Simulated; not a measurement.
# Phonon dispersion of Cu

Copper (Cu) in the cubic space group Fm3̄m, with a = 3.629 Å. The phonons were computed with PBE by density-functional perturbation theory on 4 × 4 × 4 wavevectors (a plane-wave cutoff of 420 eV and 24 × 24 × 24 k-points), at the computed lattice constants. The density of states beside it is slightly smoothed.

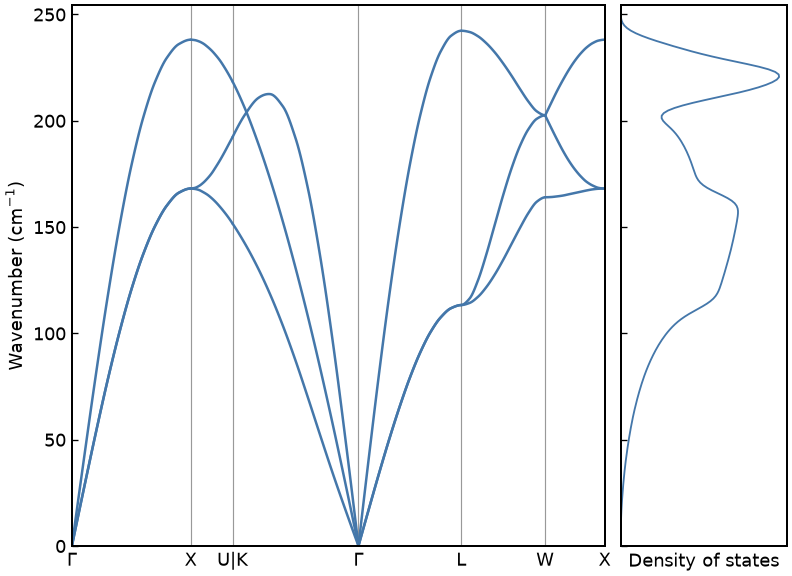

One atom in the primitive cell leaves just the three acoustic branches. The top of the dispersion is 242 cm⁻¹, reached at L. The slopes of the acoustic branches next to Γ give speeds of sound towards X of 2.9 km/s for the two transverse waves and 4.4 km/s for the longitudinal one. The zero-point energy comes to 30.0 meV per atom.

Run time: 4.8 min on 4 threads of Arm Neoverse V2, shared host (DFPT phonons, PBE, Cu, 1 atom, k-mesh 24×24×24, cutoff 420 eV, q-mesh 4×4×4).
